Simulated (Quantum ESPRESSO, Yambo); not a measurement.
# Quasiparticle gap of BeS (F-43m) in Yambo, part 3 of 3

Wanted: ground state, empty states, screening and self-energy for BeS (F-43m).

Quantum ESPRESSO 7.5 and Yambo 5.3.0; PBE and many-body steps on it, plane waves. Known limits of the many-body steps: not at the basis limit; coarse k mesh.

So far. Step 3 (Bands along the symmetry lines): The gap is 3.114 eV, as in the run before at this level. Step 4 (Empty states on the mesh, 4×4×4 mesh, 123 bands): On this mesh the gap is 3.114 eV.

The database entry behind the starting cell differs from later determinations by our own check (0.1 to 0.3 % short, probably kX units), so it need not match the best structure at ambient conditions.

## 6. Screening and self-energy, 4×4×4 mesh, 123 bands, screening to 210.9 eV

G0W0 replaces the xc potential by the self-energy, built once from these orbitals. Only a window of levels is corrected, while the sums run over the empty bands that the input names.

This step: G0W0 on PBE, plane waves, norm-conserving pseudopotentials.

The input, gw1.in:

```
HF_and_locXC
gw0
dyson
ppa
em1d
rim_cut
RandQpts= 1000000
RandGvec= 1 RL
EXXRLvcs= 76 Ry
VXCRLvcs= 304 Ry
Chimod= "HARTREE"
% BndsRnXp
 1 | 123 |
%
NGsBlkXp= 15.5 Ry
% LongDrXp
 1 | 1 | 1 |
%
% GbndRnge
 1 | 123 |
%
DysSolver= "n"
ExtendOut
PPAPntXp= 27.21138 eV
% QPkrange
 1 | 8 | 3 | 9 |
%
```

Command:

```bash
> OMP_NUM_THREADS=1 mpirun -n 4 yambo -F gw1.in -J gw1 -C gw1 > gw1.log
```

Log:

```text
 Yambo, version 5.3.0

 [02] CORE Variables Setup
 =========================

  [... cell, symmetries and grids as in the set-up ...]

  [02.05] Energies & Occupations
  ==============================

  [X] === General ===
  [X] Electronic Temperature                        :  0.000000  0.000000 [eV K]
  [X] Bosonic    Temperature                        :  0.000000  0.000000 [eV K]
  [X] Finite Temperature mode                       : no
  [X] El. density                                   :  0.35062E+24 [cm-3]
  [X] Fermi Level                                   :  5.534678 [eV]

  [X] === Gaps and Widths ===
  [X] Conduction Band Min                           :  3.113503 [eV]
  [X] Valence Band Max                              :  0.000000 [eV]
  [X] Filled Bands                                  :   5
  [X] Empty Bands                                   :    6  123
  [X] Direct Gap                                    :  5.663887 [eV]
  [X] Direct Gap localized at k                     :  1
  [X] Indirect Gap                                  :  3.113503 [eV]
  [X] Indirect Gap between kpts                     :   1   7
  [X] Last valence band width                       :  3.342134 [eV]
  [X] 1st conduction band width                     :  3.347865 [eV]

 [03] Transferred momenta grid and indexing
 ==========================================

 IBZ Q-points                                      :   8
 BZ  Q-points                                      :   64

 K/Q-points units:
 rlu = crystal or reduced units; cc = cartesian coordinates; iku = interal k-units

 Q [1]          [rlu]:  0.000000  0.000000  0.000000
 Q [2]          [rlu]:  0.45359E-17  0.45359E-17  0.25000
 Q [3]          [rlu]: -0.90717E-17 -0.90717E-17 -0.50000
 Q [4]          [rlu]:  0.24110E-16  0.25000      0.25000
 Q [5]          [rlu]:  0.28851E-16  0.25000      0.50000
 Q [6]          [rlu]: -0.90717E-17  0.25000     -0.25000
 Q [7]          [rlu]: -0.48221E-16 -0.50000     -0.50000
 Q [8]          [rlu]:  0.250000 -0.500000 -0.250000

 [04] Coloumb potential Random Integration (RIM)
 ===============================================

  [04.01] RIM initialization
  ==========================

  * Diagonal components only detected *

  8 x (sBL volume)        :  0.161097 [a.u.]
  sBZ random points       :  1000000
  Points outside the sBZ  :   7968281
  RL volume               :  1.288777 [a.u.]
  Integrated volume       :  1.293907 [a.u.]

  [04.02] RIM integrals
  =====================

  Gamma point sphere radius             :  0.098699 [a.u.]
  Points outside the sphere             :   800476
  [Int_sBZ(q=0) 1/q^2]*(Vol_sBZ)^(-1/3) =:  7.776341
                                 should be <:  7.795600

  Summary of Coulomb integrals for non-metallic bands |Q|[au] RIM/Bare

  Q [1] 0.100000E-4 0.997530 * Q [2] 0.296852 1.068862
  Q [4] 0.342775 1.067204 * Q [6] 0.484757 1.029264
  Q [5] 0.568428 1.022872 * Q [3] 0.593704 1.020326
  Q [7] 0.685550 1.017560 * Q [8] 0.766468 1.014592

 [05] Dipoles
 ============

  [05.01] Setup: observables and procedures
  =========================================

 [06] Dynamic Dielectric Matrix (PPA)
 ====================================

 [WR./gw1//ndb.pp]---------------------------------------------------------------
  Brillouin Zone Q/K grids (IBZ/BZ)                :    8   64    8   64
  RL vectors                                       :  2733 [WF]
  Coulomb cutoff potential                         : none
  Electronic Temperature                           :  0.000000 [K]
  Bosonic    Temperature                           :  0.000000 [K]
  PPA    diel. fun.  energies                      : Perdew, Burke & Ernzerhof(X)+Perdew, Burke & Ernzerhof(C)
  wavefunctions                                    : Perdew, Burke & Ernzerhof(X)+Perdew, Burke & Ernzerhof(C)
  Global Gauge                                     : length
  X matrix size                                    :  229
  X band range                                     :    1  123
  X e/h energy range                               : -1.000000 -1.000000 [eV]
  X Time ordering                                  : R
  X Hxc Kernel                                     : HARTREE
  X Drude frequency                                :  0.000000  0.000000
  X poles                                          :  100.0000 [o/o]
  RL vectors in the sum                            :  2733
  [r,Vnl] included                                 : yes
  Field direction                                  :  0.577350E-5  0.577350E-5  0.577350E-5
  BZ energy Double Grid                            : no
  BZ energy DbGd points                            : 0
  BZ Q point size factor                           : -1.000000
  X Optical Averaged directions                    : none

 [07] Local Exchange-Correlation + Non-Local Fock
 ================================================

 [VXC] Plane waves :  17153
 [EXS] Plane waves :  2133

 QP @ state[ 1 ] K range:   1   8
 QP @ state[ 1 ] b range:   3   9

 [xc] Functional : Perdew, Burke & Ernzerhof(X)+Perdew, Burke & Ernzerhof(C)
 [xc] LIBXC used to calculate xc functional
  PP Number of Atomic Species                      :  2
  NLCC RL compoments                               :  17153
  PP Number of Atomic Species                      :  2
  NLCC RL compoments                               :  17153

 [xc] E_xc :  -4.727372 [Ha]
      E_xc :  -9.454744 [Ry]

  Local XC kind (lXC) : Perdew, Burke & Ernzerhof(X)+Perdew, Burke & Ernzerhof(C)
  Non-Local XC kind (nlXC) : Hartree-Fock

  Corrections @ K [1] :  [eV]
 <3|nlXC|3> = -16.60863  0.22931E-16 <3|lXC|3> = -13.73352  0.18882E-15
 <4|nlXC|4> = -16.60862 -0.19422E-16 <4|lXC|4> = -13.73352 -0.28323E-15
 <5|nlXC|5> = -16.60859 -0.26061E-18 <5|lXC|5> = -13.73352  0.18881E-15
 <6|nlXC|6> = -5.811621  0.18246E-17 <6|lXC|6> = -11.06320  0.94453E-16
 <7|nlXC|7> = -5.811591 -0.21074E-17 <7|lXC|7> = -11.06320  0.32049E-19
 <8|nlXC|8> = -5.811467  0.37298E-17 <8|lXC|8> = -11.06320  0.94483E-16
 <9|nlXC|9> = -5.613375 -0.44164E-17 <9|lXC|9> = -10.81005 -0.47196E-16

  Corrections @ K [2] :  [eV]
 <3|nlXC|3> = -16.28577 -0.66960E-17 <3|lXC|3> = -12.35924  0.37765E-15
 <4|nlXC|4> = -16.45170 -0.23845E-16 <4|lXC|4> = -13.43395  0.43418E-20
 <5|nlXC|5> = -16.45175  0.13005E-16 <5|lXC|5> = -13.43395  0.28326E-15
[...]
Corrections @ K [3] :  [eV]
[...]
Corrections @ K [4] :  [eV]
[...]
Corrections @ K [5] :  [eV]
[...]
[... 2 further k-points ...]
  Corrections @ K [8] :  [eV]
[...]
<5|nlXC|5> = -15.63854 -0.19399E-16 <5|lXC|5> = -11.87731 -0.59133E-17
 <6|nlXC|6> = -5.825916  0.32250E-17 <6|lXC|6> = -10.56333 -0.94408E-16
 <7|nlXC|7> = -5.064138 -0.13512E-18 <7|lXC|7> = -10.48048  0.23604E-16
 <8|nlXC|8> = -4.702288  0.14248E-17 <8|lXC|8> = -10.72885  0.50969E-19
 <9|nlXC|9> = -6.266360 -0.28313E-17 <9|lXC|9> = -12.41703  0.23634E-16

  [07.01] Hartree-Fock occupations report
  =======================================

  [Hartree-Fock] === General ===
  [Hartree-Fock] Electronic Temperature             :  0.000000  0.000000 [eV K]
  [Hartree-Fock] Bosonic    Temperature             :  0.000000  0.000000 [eV K]
  [Hartree-Fock] Finite Temperature mode            : no
  [Hartree-Fock] El. density                        :  0.35062E+24 [cm-3]
  [Hartree-Fock] Fermi Level                        :  5.534678 [eV]

  [Hartree-Fock] === Gaps and Widths ===
  [Hartree-Fock] Conduction Band Min                :  7.362928 [eV]
  [Hartree-Fock] Valence Band Max                   : -2.875073 [eV]
  [Hartree-Fock] Filled Bands                       :   5
  [Hartree-Fock] Empty Bands                        :    6  123
  [Hartree-Fock] Direct Gap                         :  13.77613 [eV]
  [Hartree-Fock] Direct Gap localized at k          :   7
  [Hartree-Fock] Indirect Gap                       :  10.23800 [eV]
  [Hartree-Fock] Indirect Gap between kpts          :   1   7
  [Hartree-Fock] Last valence band width            :  4.228287 [eV]
  [Hartree-Fock] 1st conduction band width          :  3.835849 [eV]

 [08] Dyson equation: Newton solver
 ==================================

  [08.01] G0W0 (W PPA)
  ====================

  [  GW  ] Bands range     :    1  123
  [GW/PPA] G damping       :  0.100000 [eV]

  QP @ state[ 1 ] K range:   1   8
  QP @ state[ 1 ] b range:   3   9

   Sc/G bands                                       :    1  123
   Sc/G damping                                     :  0.100000 ev
   Sc bands terminator                              : no
   Sx RL components                                 :  2133

   QP @ state[ 1 ] K range                          :   1   8
   QP @ state[ 1 ] b range                          :   3   9
   GF energies kind                                 : Perdew, Burke & Ernzerhof(X)+Perdew, Burke & Ernzerhof(C)
   GF WF`s kind                                     : Perdew, Burke & Ernzerhof(X)+Perdew, Burke & Ernzerhof(C)
   Xs energies kind                                 : Perdew, Burke & Ernzerhof(X)+Perdew, Burke & Ernzerhof(C)
   Xs WF`s kind                                     : Perdew, Burke & Ernzerhof(X)+Perdew, Burke & Ernzerhof(C)

 [11] Game Over & Game summary
```

Hardware: 4 MPI ranks of Arm Neoverse V1, shared host.

This step gave:

| Item | Value |
| --- | --- |
| G0W0 gap on the mesh | 4.586 eV |
| starting gap on the mesh | 3.114 eV |
| k of the valence top | 0, 0, 0 |
| k of the conduction bottom | 0, -0.5, -0.5 |
| least direct G0W0 gap on the computed points | 7.347 eV |
| Z at the valence top | 0.7974 |
| Z at the conduction bottom | 0.8280 |

The gap on the mesh goes from 3.11 eV to 4.59 eV, a correction of +1.47 eV.

Limits: finite bands, cutoff and mesh; coarse k mesh. v1 is the top filled band, c1 the lowest empty one. Levels before and after the correction, in eV, zero at the valence-band top of each column:

|  | conduction bottom | valence top |
| --- | --- | --- |
| Kohn-Sham | 3.11 | 0.00 |
| G0W0 | 4.59 | 0.00 |

|  | level | energy (eV) |
| --- | --- | --- |
| Kohn-Sham | Γ v3-v1 | 0.000 |
| Kohn-Sham | Γ c1-c3 | 5.664 |
| Kohn-Sham | Γ c4 | 5.890 |
| Kohn-Sham | (0 -0.5 -0.5) v3 | -5.011 |
| Kohn-Sham | (0 -0.5 -0.5) v2-v1 | -2.638 |
| Kohn-Sham | (0 -0.5 -0.5) c1 | 3.114 |
| Kohn-Sham | (0 -0.5 -0.5) c2 | 4.918 |
| Kohn-Sham | (0 -0.5 -0.5) c3-c4 | 12.740 |
| G0W0 | Γ v3-v1 | 0.000 |
| G0W0 | Γ c1-c3 | 7.553 |
| G0W0 | Γ c4 | 7.439 |
| G0W0 | (0 -0.5 -0.5) v3 | -5.291 |
| G0W0 | (0 -0.5 -0.5) v2-v1 | -2.762 |
| G0W0 | (0 -0.5 -0.5) c1 | 4.586 |
| G0W0 | (0 -0.5 -0.5) c2 | 6.615 |
| G0W0 | (0 -0.5 -0.5) c3-c4 | 14.800 |

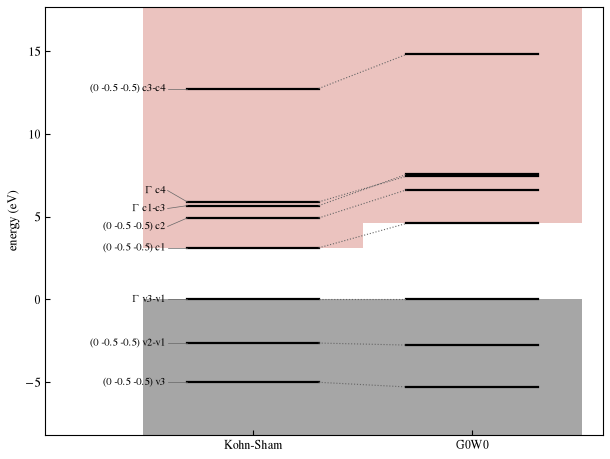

Levels before and after the correction. Shaded: valence and conduction bands.

## 7. Where the time went

Times are wall times on the hardware named with each run, good to a factor of about two.

| step | time | memory (GiB) |
| --- | --- | --- |
| ground state | 3.5 s | 0.2 |
| bands along the symmetry lines | 2.8 s | 0.18 |
| empty states on the mesh | 5 s | 0.26 |

## 8. Outcome

| Property | Result |
| --- | --- |
| PBE gap | 3.11 eV, indirect |
| G0W0 gap on the mesh | 4.59 eV |
| GW settings | 4×4×4 mesh, 123 bands, screening to 210.9 eV, Godby-Needs plasmon pole |
| known limits | not at the basis limit; coarse k mesh |

In words: G0W0 moves the gap on the mesh from 3.11 eV to 4.59 eV (+1.47 eV), with Z of 0.80 and 0.83 at the edges. The dearest step here is «screening and self-energy». Bands and cutoff are finite, so the gap is not at the basis limit. The miss can reach some tenths of an eV and take either sign; the mesh is an error of its own. The 4×4×4 mesh is coarse for this cell, which bears on the long-range parts of exchange and screening.

[Paths, hosts, dates, memory and timing lines, banners, echoed tables and standing remarks are left out of the program output.]

[Logs are printed without paths, hosts, clocks, repeated set-up lines and the standing remarks that a program may print on its own settings, such as how far it seeks lower states.]

[Runs of the session that timed out or met a known fault of the program may be left out.]

[Hosts, paths, dates, database ids (printed as entryN), source tags and the programs' standing remarks are cut or masked in the printed files.]
